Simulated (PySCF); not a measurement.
**Magnesium diatomic (Mg2): electronic excitations at several levels of theory**

How much do the electronic excitations of Magnesium diatomic (Mg2) (`[Mg][Mg]`) depend on the level of theory, and what does each level cost?

The runs use PySCF 2.14.0, with density-fitted response routines of our own; the level of theory stands in each step. All values are computed, except where a source is named. Atoms are numbered from 0 throughout.

**The experiment to reproduce.**

From NIST CCCBDB Release 22 (SRD 101), experimental dipoles, for the gas: dipole moment 0 D.

The runs below are set against these values where they give the same quantity.

## (1) The molecule as given

2 atoms, charge 0, multiplicity 1; geometry from: GFN2-xTB. The atoms were then displaced at random by about 0.03 Å, so the start is not that level's minimum.

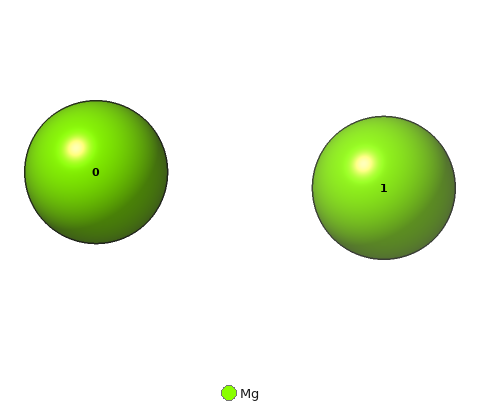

The starting geometry (magnesium green), atoms numbered; sticks join atoms by distance.

## (2) Optimising the geometry at PBE0-D3(BJ)/def2-SVP

Job settings and geometry (Å):

```
{"job": {"xc": "PBE0", "basis": "def2-SVP", "d3": "d3bj", "grid": 1, "shake": 0.03, "kind": "geom"}, "charge": 0, "multiplicity": 1}
Mg     1.597740    -0.083330     0.007910
Mg    -1.548020    -0.004390    -0.030130
```

Run with:

```bash
$ OMP_NUM_THREADS=1 python probes_run.py task.json out
```

This one command runs all jobs of the session in turn.

The program printed:

```text
step   0  E = -399.78371579  max force = 0.007562
step   1  E = -399.78528016  max force = 0.004974
step   2  E = -399.78661663  max force = 0.000617
step   3  E = -399.78664138  max force = 0.000159
step   4  E = -399.78664283  max force = 0.000015
optimisation converged
```

It took 1.5 s on 1 thread of Arm Neoverse V1, shared host.

The steps of the relaxation:

| step | energy from step 0 (eV) | largest force component (eV/Å) |
| --- | --- | --- |
| 0 | 0.0000 | 0.3889 |
| 1 | -0.0426 | 0.2558 |
| 2 | -0.0789 | 0.0317 |
| 3 | -0.0796 | 0.0082 |
| 4 | -0.0796 | 0.0008 |

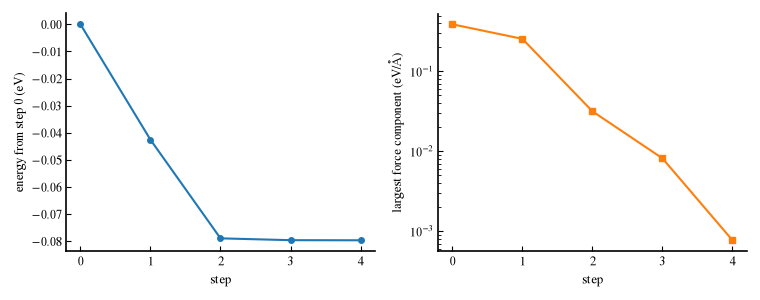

Energy and largest force along the relaxation.

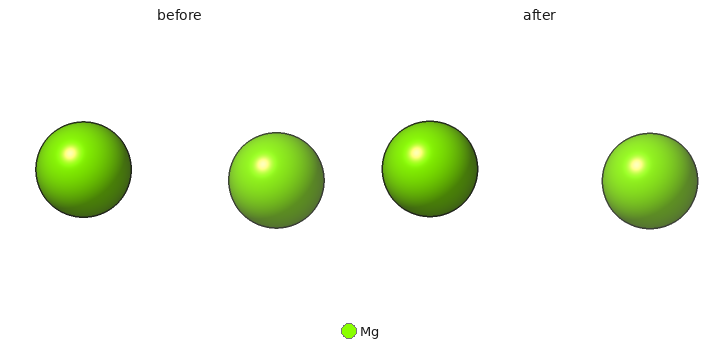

The geometry before (left) and after (right).

The bond:

| bond | before (Å) | after (Å) | change (Å) |
| --- | --- | --- | --- |
| Mg0–Mg1 | 3.147 | 3.590 | +0.443 |

The final coordinates are the input of the step that follows.

| at the end point | value |
| --- | --- |
| point group (found at 0.08 Å tolerance) | Dinfh |
| rotational constants (GHz, main isotopes) | 3.269, 3.269 |
| dipole moment (D) | 0.00 |

## (3) Excited states and response: HF/def2-SVPD

Job settings and geometry (Å):

```
{"job": {"kind": "uv", "xc": "HF", "basis": "def2-SVPD", "ip": true}, "charge": 0, "multiplicity": 1}
Mg     1.819230    -0.090920     0.011782
Mg    -1.769510     0.003200    -0.034002
```

With the program's defaults for keys left out, this is: TDDFT HF/def2-SVPD, vertical, gas phase, core orbitals frozen in the response.

The program printed:

```text
final grid: 23064 points
cycle   1  E = -399.0642984544  dE =  1.898e-02  |g| = 2.002e-02  |ddm| = 6.323e-01
cycle   2  E = -399.0648961183  dE = -5.977e-04  |g| = 7.103e-03  |ddm| = 1.018e-01
cycle   3  E = -399.0649957717  dE = -9.965e-05  |g| = 1.653e-03  |ddm| = 5.496e-02
cycle   4  E = -399.0650019837  dE = -6.212e-06  |g| = 2.070e-04  |ddm| = 1.449e-02
cycle   5  E = -399.0650020701  dE = -8.637e-08  |g| = 2.576e-05  |ddm| = 3.132e-03
cycle   6  E = -399.0650020713  dE = -1.224e-09  |g| = 2.557e-06  |ddm| = 4.938e-04
cycle   7  E = -399.0650020713  dE = -9.322e-12  |g| = 2.822e-07  |ddm| = 4.408e-05
converged SCF energy = -399.0650020713

Static polarisability (au): isotropic 182.504, principal 136.331 136.331 274.849

Singlet excitations
state   eV       nm        f      main configurations
  1   2.7028    458.7   0.00000   H->L+1 0.93
  2   2.7028    458.7   0.00000   H->L 0.93
  3   3.1823    389.6   1.23396   H->L+2 0.93
  4   4.1606    298.0   0.68429   H->L+3 0.95
  5   4.1606    298.0   0.68429   H->L+4 0.95
  6   4.5617    271.8   0.00000   H->L+5 0.91
  7   4.8580    255.2   0.38733   H-1->L 0.57, H-1->L+1 0.38
  8   4.8580    255.2   0.38733   H-1->L+1 0.57, H-1->L 0.38
  9   5.0506    245.5   0.00000   H-1->L+2 0.91
 10   5.1485    240.8   0.00195   H->L+6 0.82, H->L+11 0.10

Triplet excitations (Tamm-Dancoff, eV): 1.3011 1.3846 1.3846 1.8914
Vertical ionisation energy (delta-SCF) = 5.3773 eV
```

Wall time 0.25 s (1 thread of Arm Neoverse V1, shared host).

Frontier orbitals and where they lie:

| orbital | eV | atoms |
| --- | --- | --- |
| HOMO−3 | -62.32 | Mg0 50 %, Mg1 50 % |
| HOMO−2 | -62.32 | Mg0 50 %, Mg1 50 % |
| HOMO−1 | -7.94 | Mg1 50 %, Mg0 50 % |
| HOMO | -5.94 | Mg0 50 %, Mg1 50 % |
| LUMO | 0.46 | Mg1 50 %, Mg0 50 % |
| LUMO+1 | 0.46 | Mg1 50 %, Mg0 50 % |
| LUMO+2 | 0.59 | Mg1 50 %, Mg0 50 % |

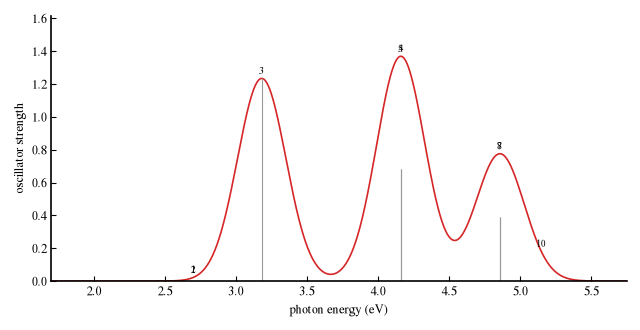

Absorption spectrum from the 10 singlet states computed; above the last one it falls off for lack of states. Lines are broadened to a width of 0.40 eV (Gaussian).

Ground-state properties from the same run:

| property | computed | measured |
| --- | --- | --- |
| dipole moment (D) | 0.00 | 0.00 |
| polarisability (Å³) | 27.04 | – |
| HOMO–LUMO gap (eV) | 6.40 | – |
| −ε(HOMO) (eV) | 5.94 | – |

Measured: gas; NIST CCCBDB Release 22 (SRD 101), experimental dipoles.

## (4) TDDFT and polarisability: LDA/def2-SVPD

Job settings and geometry (Å):

```
{"job": {"kind": "uv", "xc": "LDA", "basis": "def2-SVPD", "ip": true}, "charge": 0, "multiplicity": 1}
Mg     1.819230    -0.090920     0.011782
Mg    -1.769510     0.003200    -0.034002
```

Level: TDDFT LDA/def2-SVPD, vertical, gas phase, core orbitals frozen in the response.

The program printed:

```text
coarse grid: 3248 points
cycle   1  E = -398.0628183668  dE = -1.044e-02  |g| = 5.534e-02  |ddm| = 6.702e-01
cycle   2  E = -398.0633680743  dE = -5.497e-04  |g| = 1.896e-02  |ddm| = 1.821e-01
cycle   3  E = -398.0634807362  dE = -1.127e-04  |g| = 4.092e-03  |ddm| = 5.663e-02
cycle   4  E = -398.0635028043  dE = -2.207e-05  |g| = 1.643e-04  |ddm| = 1.566e-02
cycle   5  E = -398.0635028302  dE = -2.599e-08  |g| = 5.156e-06  |ddm| = 1.457e-03
final grid: 23064 points
cycle   6  E = -398.1118993658  dE = -1.106e-07  |g| = 2.390e-05  |ddm| = 2.299e-03
cycle   7  E = -398.1118993658  dE = -4.883e-11  |g| = 2.482e-05  |ddm| = 2.926e-04
converged SCF energy = -398.1118993658

Static polarisability (au): isotropic 160.175, principal 118.280 118.280 243.965

Singlet excitations
state   eV       nm        f      main configurations
  1   2.6454    468.7   0.00000   H->L+1 0.97
  2   2.6454    468.7   0.00000   H->L+2 0.97
  3   3.3166    373.8   1.17132   H->L 0.94
  4   3.4436    360.0   0.02723   H->L+3 0.65, H-1->L+1 0.35
  5   3.4436    360.0   0.02723   H->L+4 0.65, H-1->L+2 0.35
  6   3.9939    310.4   0.00000   H-1->L 0.60, H->L+5 0.39
  7   4.6192    268.4   0.92885   H-1->L+2 0.39, H->L+4 0.22, H-1->L+1 0.18
  8   4.6192    268.4   0.92885   H-1->L+1 0.39, H->L+3 0.22, H-1->L+2 0.18
  9   4.6843    264.7   0.00000   H->L+5 0.55, H-1->L 0.28, H->L+10 0.12
 10   4.8694    254.6   0.00000   H-1->L+3 0.87

Triplet excitations (Tamm-Dancoff, eV): 1.9359 2.0472 2.0472 2.8338
Vertical ionisation energy (delta-SCF) = 6.4955 eV
Vertical electron affinity (delta-SCF) = 0.1590 eV
```

Run time: 1.1 s. Hardware: 1 thread of Arm Neoverse V1, shared host.

This run: HOMO -4.25 eV, LUMO -1.94 eV; lowest singlet 2.65 eV.

## (5) Excited states and response: PBE/def2-SVPD

Job settings and geometry (Å):

```
{"job": {"kind": "uv", "xc": "PBE", "basis": "def2-SVPD", "ip": true}, "charge": 0, "multiplicity": 1}
Mg     1.819230    -0.090920     0.011782
Mg    -1.769510     0.003200    -0.034002
```

Level: TDDFT PBE/def2-SVPD, vertical, gas phase, core orbitals frozen in the response.

The program printed:

```text
coarse grid: 3248 points
cycle   1  E = -399.7049640564  dE = -8.807e-03  |g| = 4.681e-02  |ddm| = 6.685e-01
cycle   2  E = -399.7053762567  dE = -4.122e-04  |g| = 1.521e-02  |ddm| = 1.597e-01
cycle   3  E = -399.7054381733  dE = -6.192e-05  |g| = 1.880e-03  |ddm| = 4.345e-02
cycle   4  E = -399.7054429148  dE = -4.742e-06  |g| = 1.232e-04  |ddm| = 7.337e-03
final grid: 23064 points
cycle   5  E = -399.7492401881  dE = -1.364e-06  |g| = 8.562e-04  |ddm| = 8.308e-03
cycle   6  E = -399.7492403218  dE = -1.337e-07  |g| = 3.218e-04  |ddm| = 3.453e-03
cycle   7  E = -399.7492403599  dE = -3.811e-08  |g| = 7.878e-05  |ddm| = 1.356e-03
cycle   8  E = -399.7492403683  dE = -8.436e-09  |g| = 1.054e-06  |ddm| = 2.999e-04
cycle   9  E = -399.7492403683  dE = -1.762e-12  |g| = 1.846e-07  |ddm| = 8.445e-06
converged SCF energy = -399.7492403683

Static polarisability (au): isotropic 166.708, principal 122.945 122.945 254.233

Singlet excitations
state   eV       nm        f      main configurations
  1   2.5933    478.1   0.00000   H->L+1 0.98
  2   2.5933    478.1   0.00000   H->L+2 0.98
  3   3.2648    379.8   1.18645   H->L 0.95
  4   3.3855    366.2   0.03227   H->L+4 0.51, H-1->L+2 0.31, H->L+3 0.16
  5   3.3855    366.2   0.03227   H->L+3 0.51, H-1->L+1 0.31, H->L+4 0.16
  6   3.9332    315.2   0.00000   H-1->L 0.59, H->L+5 0.39
  7   4.5590    272.0   0.93468   H-1->L+1 0.32, H-1->L+2 0.27, H->L+3 0.21
  8   4.5590    272.0   0.93468   H-1->L+2 0.32, H-1->L+1 0.27, H->L+4 0.21
  9   4.6214    268.3   0.00000   H->L+5 0.55, H-1->L 0.29, H->L+10 0.11
 10   4.8071    257.9   0.00000   H-1->L+3 0.89, H->L+8 0.09

Triplet excitations (Tamm-Dancoff, eV): 1.7280 1.8491 1.8491 2.5525
Vertical ionisation energy (delta-SCF) = 6.3601 eV
Vertical electron affinity (delta-SCF) = 0.1748 eV
```

Wall time 1.8 s (1 thread of Arm Neoverse V1, shared host).

Key values: HOMO -4.17 eV, LUMO -1.90 eV; lowest singlet 2.59 eV.

## (6) Ultraviolet spectrum: B3LYP/def2-SVPD

Job settings and geometry (Å):

```
{"job": {"kind": "uv", "xc": "B3LYP", "basis": "def2-SVPD", "ip": true}, "charge": 0, "multiplicity": 1}
Mg     1.819230    -0.090920     0.011782
Mg    -1.769510     0.003200    -0.034002
```

With the program's defaults for keys left out, this is: TDDFT B3LYP/def2-SVPD, vertical, gas phase, core orbitals frozen in the response.

The program printed:

```text
coarse grid: 3248 points
cycle   1  E = -400.0067820270  dE = -2.011e-03  |g| = 2.863e-02  |ddm| = 5.396e-01
cycle   2  E = -400.0070148624  dE = -2.328e-04  |g| = 8.346e-03  |ddm| = 1.006e-01
cycle   3  E = -400.0070547355  dE = -3.987e-05  |g| = 1.706e-03  |ddm| = 3.820e-02
cycle   4  E = -400.0070586230  dE = -3.887e-06  |g| = 2.909e-04  |ddm| = 7.376e-03
final grid: 23064 points
cycle   5  E = -400.0411451299  dE = -3.393e-07  |g| = 2.778e-04  |ddm| = 3.699e-03
cycle   6  E = -400.0411451567  dE = -2.682e-08  |g| = 1.063e-04  |ddm| = 8.504e-04
cycle   7  E = -400.0411451674  dE = -1.062e-08  |g| = 2.327e-05  |ddm| = 4.259e-04
cycle   8  E = -400.0411451680  dE = -6.286e-10  |g| = 1.005e-06  |ddm| = 9.597e-05
converged SCF energy = -400.0411451680

Static polarisability (au): isotropic 160.404, principal 119.450 119.450 242.313

Singlet excitations
state   eV       nm        f      main configurations
  1   2.7683    447.9   0.00000   H->L+2 0.98
  2   2.7683    447.9   0.00000   H->L+1 0.98
  3   3.3432    370.9   1.18604   H->L 0.97
  4   3.6950    335.5   0.06005   H->L+3 0.62, H-1->L+1 0.22, H->L+4 0.11
  5   3.6950    335.5   0.06005   H->L+4 0.62, H-1->L+2 0.22, H->L+3 0.11
  6   4.2154    294.1   0.00000   H-1->L 0.52, H->L+5 0.46
  7   4.6266    268.0   0.89543   H-1->L+1 0.39, H-1->L+2 0.28, H->L+3 0.15
  8   4.6266    268.0   0.89543   H-1->L+2 0.39, H-1->L+1 0.28, H->L+4 0.15
  9   4.7099    263.2   0.00000   H->L+5 0.51, H-1->L 0.41
 10   5.0356    246.2   0.00000   H-1->L+4 0.73, H-1->L+3 0.15, H->L+7 0.10

Triplet excitations (Tamm-Dancoff, eV): 1.9190 2.0470 2.0470 2.7603
Vertical ionisation energy (delta-SCF) = 6.4561 eV
Vertical electron affinity (delta-SCF) = 0.0619 eV
```

Run time: 1.6 s. Hardware: 1 thread of Arm Neoverse V1, shared host.

In short: HOMO -4.68 eV, LUMO -1.41 eV; lowest singlet 2.77 eV.

## (7) Excited states and response: PBE0/def2-SVPD

Job settings and geometry (Å):

```
{"job": {"kind": "uv", "xc": "PBE0", "basis": "def2-SVPD", "ip": true}, "charge": 0, "multiplicity": 1}
Mg     1.819230    -0.090920     0.011782
Mg    -1.769510     0.003200    -0.034002
```

Method: TDDFT PBE0/def2-SVPD, vertical, gas phase, core orbitals frozen in the response.

The program printed:

```text
coarse grid: 3248 points
cycle   1  E = -399.7498888709  dE = -5.111e-04  |g| = 2.530e-02  |ddm| = 6.028e-01
cycle   2  E = -399.7501423875  dE = -2.535e-04  |g| = 6.631e-03  |ddm| = 8.532e-02
cycle   3  E = -399.7501720919  dE = -2.970e-05  |g| = 1.270e-03  |ddm| = 3.135e-02
cycle   4  E = -399.7501744037  dE = -2.312e-06  |g| = 3.087e-04  |ddm| = 5.720e-03
final grid: 23064 points
cycle   5  E = -399.7839545556  dE = -9.202e-07  |g| = 4.284e-04  |ddm| = 5.623e-03
cycle   6  E = -399.7839546057  dE = -5.015e-08  |g| = 1.089e-04  |ddm| = 1.031e-03
cycle   7  E = -399.7839546129  dE = -7.188e-09  |g| = 1.827e-05  |ddm| = 3.480e-04
cycle   8  E = -399.7839546133  dE = -4.077e-10  |g| = 7.436e-07  |ddm| = 7.205e-05
converged SCF energy = -399.7839546133

Static polarisability (au): isotropic 169.518, principal 125.602 125.602 257.349

Singlet excitations
state   eV       nm        f      main configurations
  1   2.6824    462.2   0.00000   H->L+1 1.00
  2   2.6824    462.2   0.00000   H->L+2 1.00
  3   3.2643    379.8   1.20785   H->L 0.97
  4   3.7231    333.0   0.08042   H->L+4 0.59, H-1->L+2 0.20, H->L+3 0.17
  5   3.7231    333.0   0.08042   H->L+3 0.59, H-1->L+1 0.20, H->L+4 0.17
  6   4.2802    289.7   0.00000   H-1->L 0.55, H->L+5 0.42
  7   4.6150    268.7   0.95289   H-1->L+2 0.58, H->L+4 0.17, H-1->L+1 0.14
  8   4.6150    268.7   0.95289   H-1->L+1 0.58, H->L+3 0.17, H-1->L+2 0.14
  9   4.7297    262.1   0.00000   H->L+5 0.55, H-1->L 0.39
 10   5.1064    242.8   0.00000   H-1->L+4 0.50, H-1->L+3 0.38

Triplet excitations (Tamm-Dancoff, eV): 1.6730 1.8204 1.8204 2.4840
Vertical ionisation energy (delta-SCF) = 6.3275 eV
Vertical electron affinity (delta-SCF) = 0.2007 eV
```

Run time: 1.5 s. Hardware: 1 thread of Arm Neoverse V1, shared host.

This run: HOMO -4.77 eV, LUMO -1.39 eV; lowest singlet 2.68 eV.

## (8) TDDFT and polarisability: BHandHLYP/def2-SVPD

Job settings and geometry (Å):

```
{"job": {"kind": "uv", "xc": "BHandHLYP", "basis": "def2-SVPD", "ip": true}, "charge": 0, "multiplicity": 1}
Mg     1.819230    -0.090920     0.011782
Mg    -1.769510     0.003200    -0.034002
```

With the program's defaults for keys left out, this is: TDDFT BHandHLYP/def2-SVPD, vertical, gas phase, core orbitals frozen in the response.

The program printed:

```text
coarse grid: 3248 points
cycle   1  E = -399.9776697957  dE =  7.305e-03  |g| = 1.726e-02  |ddm| = 5.020e-01
cycle   2  E = -399.9780031063  dE = -3.333e-04  |g| = 4.707e-03  |ddm| = 6.733e-02
cycle   3  E = -399.9780312725  dE = -2.817e-05  |g| = 1.179e-03  |ddm| = 2.769e-02
cycle   4  E = -399.9780344035  dE = -3.131e-06  |g| = 1.037e-04  |ddm| = 9.750e-03
final grid: 23064 points
cycle   5  E = -399.9992213767  dE = -1.105e-07  |g| = 8.238e-05  |ddm| = 1.615e-03
cycle   6  E = -399.9992213800  dE = -3.223e-09  |g| = 1.548e-05  |ddm| = 3.213e-04
cycle   7  E = -399.9992213802  dE = -1.913e-10  |g| = 3.490e-06  |ddm| = 7.579e-05
converged SCF energy = -399.9992213802

Static polarisability (au): isotropic 163.415, principal 122.430 122.430 245.385

Singlet excitations
state   eV       nm        f      main configurations
  1   2.8354    437.3   0.00000   H->L+2 0.96
  2   2.8354    437.3   0.00000   H->L+1 0.96
  3   3.3434    370.8   1.20839   H->L 0.97
  4   4.0418    306.8   0.19452   H->L+3 0.88, H-1->L+1 0.10
  5   4.0418    306.8   0.19452   H->L+4 0.88, H-1->L+2 0.10
  6   4.5616    271.8   0.00000   H->L+5 0.74, H-1->L 0.22
  7   4.6964    264.0   0.81194   H-1->L+2 0.73, H-1->L+1 0.14, H->L+4 0.11
  8   4.6964    264.0   0.81194   H-1->L+1 0.73, H-1->L+2 0.14, H->L+3 0.11
  9   4.8172    257.4   0.00000   H-1->L 0.75, H->L+5 0.23
 10   5.2784    234.9   0.00398   H->L+6 0.86, H->L+9 0.10

Triplet excitations (Tamm-Dancoff, eV): 1.8680 2.0044 2.0044 2.6781
Vertical ionisation energy (delta-SCF) = 6.3030 eV
```

Run time: 1 s. Hardware: 1 thread of Arm Neoverse V1, shared host.

This run: HOMO -5.28 eV, LUMO -0.68 eV; lowest singlet 2.84 eV.

## (9) Ultraviolet spectrum: CAM-B3LYP/def2-SVPD

Job settings and geometry (Å):

```
{"job": {"kind": "uv", "xc": "CAM-B3LYP", "basis": "def2-SVPD", "ip": true}, "charge": 0, "multiplicity": 1}
Mg     1.819230    -0.090920     0.011782
Mg    -1.769510     0.003200    -0.034002
```

Method: TDDFT CAM-B3LYP/def2-SVPD, vertical, gas phase, core orbitals frozen in the response.

The program printed:

```text
coarse grid: 3248 points
cycle   1  E = -399.9592341687  dE =  8.292e-03  |g| = 2.399e-02  |ddm| = 5.036e-01
cycle   2  E = -399.9596553781  dE = -4.212e-04  |g| = 5.422e-03  |ddm| = 8.960e-02
cycle   3  E = -399.9596844881  dE = -2.911e-05  |g| = 1.387e-03  |ddm| = 2.568e-02
cycle   4  E = -399.9596889117  dE = -4.424e-06  |g| = 1.018e-04  |ddm| = 1.246e-02
final grid: 23064 points
cycle   5  E = -399.9937596409  dE = -2.337e-07  |g| = 1.581e-04  |ddm| = 2.535e-03
cycle   6  E = -399.9937596476  dE = -6.692e-09  |g| = 2.895e-05  |ddm| = 4.313e-04
cycle   7  E = -399.9937596479  dE = -3.250e-10  |g| = 4.184e-06  |ddm| = 1.046e-04
converged SCF energy = -399.9937596479

Static polarisability (au): isotropic 158.588, principal 119.418 119.418 236.928

Singlet excitations
state   eV       nm        f      main configurations
  1   2.9077    426.4   0.00000   H->L+1 0.70, H->L+2 0.29
  2   2.9077    426.4   0.00000   H->L+2 0.70, H->L+1 0.29
  3   3.3992    364.7   1.20597   H->L 0.97
  4   4.1850    296.3   0.25486   H->L+3 0.92
  5   4.1850    296.3   0.25486   H->L+4 0.92
  6   4.7174    262.8   0.00000   H->L+5 0.85, H-1->L 0.10
  7   4.7653    260.2   0.75083   H-1->L+1 0.76, H-1->L+2 0.15
  8   4.7653    260.2   0.75083   H-1->L+2 0.76, H-1->L+1 0.15
  9   4.8998    253.0   0.00000   H-1->L 0.88, H->L+5 0.11
 10   5.3621    231.2   0.00462   H->L+6 0.82, H->L+9 0.13

Triplet excitations (Tamm-Dancoff, eV): 1.9263 2.0581 2.0581 2.7209
Vertical ionisation energy (delta-SCF) = 6.4646 eV
Vertical electron affinity (delta-SCF) = 0.0167 eV
```

Run time: 1.9 s. Hardware: 1 thread of Arm Neoverse V1, shared host.

Key values: HOMO -5.72 eV, LUMO -0.50 eV; lowest singlet 2.91 eV.

## (10) TDDFT and polarisability: wB97X-D/def2-SVPD

Job settings and geometry (Å):

```
{"job": {"kind": "uv", "xc": "wB97X-D", "basis": "def2-SVPD", "ip": true}, "charge": 0, "multiplicity": 1}
Mg     1.819230    -0.090920     0.011782
Mg    -1.769510     0.003200    -0.034002
```

With the program's defaults for keys left out, this is: TDDFT wB97X-D/def2-SVPD, vertical, gas phase, core orbitals frozen in the response.

The program printed:

```text
coarse grid: 3248 points
cycle   1  E = -399.9409992842  dE =  1.453e-02  |g| = 2.362e-02  |ddm| = 5.335e-01
cycle   2  E = -399.9416608836  dE = -6.616e-04  |g| = 6.190e-03  |ddm| = 7.413e-02
cycle   3  E = -399.9417284384  dE = -6.755e-05  |g| = 2.409e-03  |ddm| = 3.249e-02
cycle   4  E = -399.9417412064  dE = -1.277e-05  |g| = 2.600e-04  |ddm| = 1.935e-02
cycle   5  E = -399.9417413556  dE = -1.492e-07  |g| = 4.631e-05  |ddm| = 2.498e-03
final grid: 23064 points
cycle   6  E = -399.9754652134  dE = -1.073e-05  |g| = 9.146e-04  |ddm| = 1.438e-02
cycle   7  E = -399.9754653797  dE = -1.662e-07  |g| = 1.108e-04  |ddm| = 1.795e-03
cycle   8  E = -399.9754653828  dE = -3.136e-09  |g| = 9.349e-06  |ddm| = 2.490e-04
cycle   9  E = -399.9754653830  dE = -1.847e-10  |g| = 1.857e-06  |ddm| = 7.466e-05
converged SCF energy = -399.9754653830

Static polarisability (au): isotropic 168.100, principal 125.301 125.318 253.682

Singlet excitations
state   eV       nm        f      main configurations
  1   2.8126    440.8   0.00000   H->L+1 0.75, H->L+2 0.23
  2   2.8126    440.8   0.00000   H->L+2 0.75, H->L+1 0.23
  3   3.2938    376.4   1.21527   H->L 0.96
  4   4.2077    294.7   0.36391   H->L+3 0.70, H->L+4 0.26
  5   4.2083    294.6   0.36571   H->L+4 0.70, H->L+3 0.26
  6   4.7451    261.3   0.68765   H-1->L+1 0.85, H-1->L+2 0.10
  7   4.7464    261.2   0.68564   H-1->L+2 0.85, H-1->L+1 0.10
  8   4.7819    259.3   0.00000   H->L+5 0.94
  9   4.8781    254.2   0.00000   H-1->L 0.98
 10   5.3367    232.3   0.00949   H->L+6 0.79, H->L+9 0.15

Triplet excitations (Tamm-Dancoff, eV): 1.9120 2.0960 2.0961 2.8338
Vertical ionisation energy (delta-SCF) = 6.3974 eV
Vertical electron affinity (delta-SCF) = 0.1091 eV
```

It took 1.9 s on 1 thread of Arm Neoverse V1, shared host.

This run: HOMO -6.25 eV, LUMO -0.02 eV; lowest singlet 2.81 eV.

(Continued in part 2 of 2.)
